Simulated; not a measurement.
# Infrared lines of AlN

AlN (space group P6₃mc, No. 186); a = 3.089 Å and c = 4.943 Å. Zone-centre modes computed with LDA from force constants that density-functional perturbation theory gave on 3 × 3 × 2 wavevectors, at the computed lattice constants. Each line is drawn with a width of 6 cm⁻¹, chosen for the plot; the lines are those of transverse modes, and the longitudinal ones of polar modes lie higher.

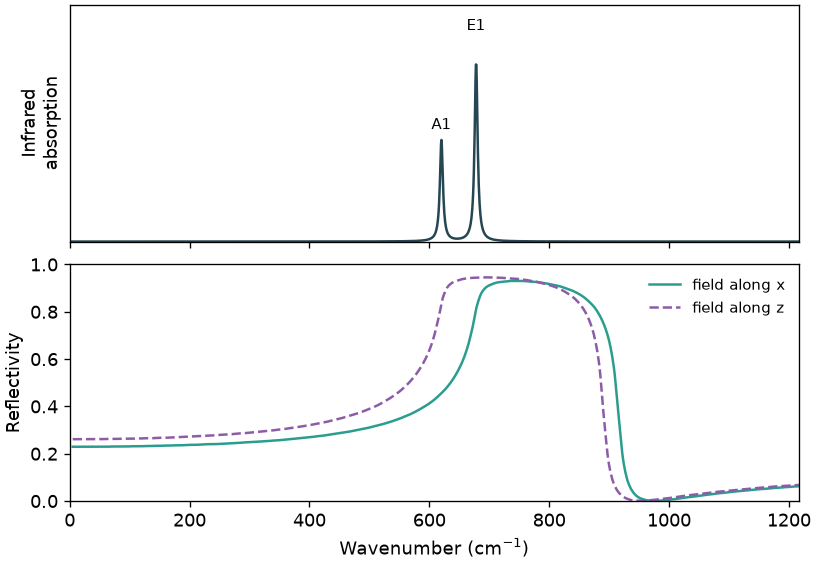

**At which wavenumber is the strongest infrared line?** 678.0 cm⁻¹.

**How many lines does the infrared spectrum show, counting those above 3 % of the strongest?** Two, although there are 9 optical modes at the zone centre.

```
frequency (cm⁻¹)  modes  infrared (strongest = 100)
           239.5      2                           0
           553.3      1                           0
           620.1      1                          57
           666.4      2                           0
           678.0      2                         100
           729.2      1                           0
```

With the field along x more than 80 % of the light is reflected from about 675 to 880 cm⁻¹: the reststrahlen band. The reflectivity treats each mode as an oscillator whose damping is assumed to be 2 % of its frequency.

The run (DFPT phonons, LDA, AlN, 4 atoms, k-mesh 9×9×6, cutoff 420 eV, q-mesh 3×3×2) took 83 s on 4 threads of Arm Neoverse V2, shared host.
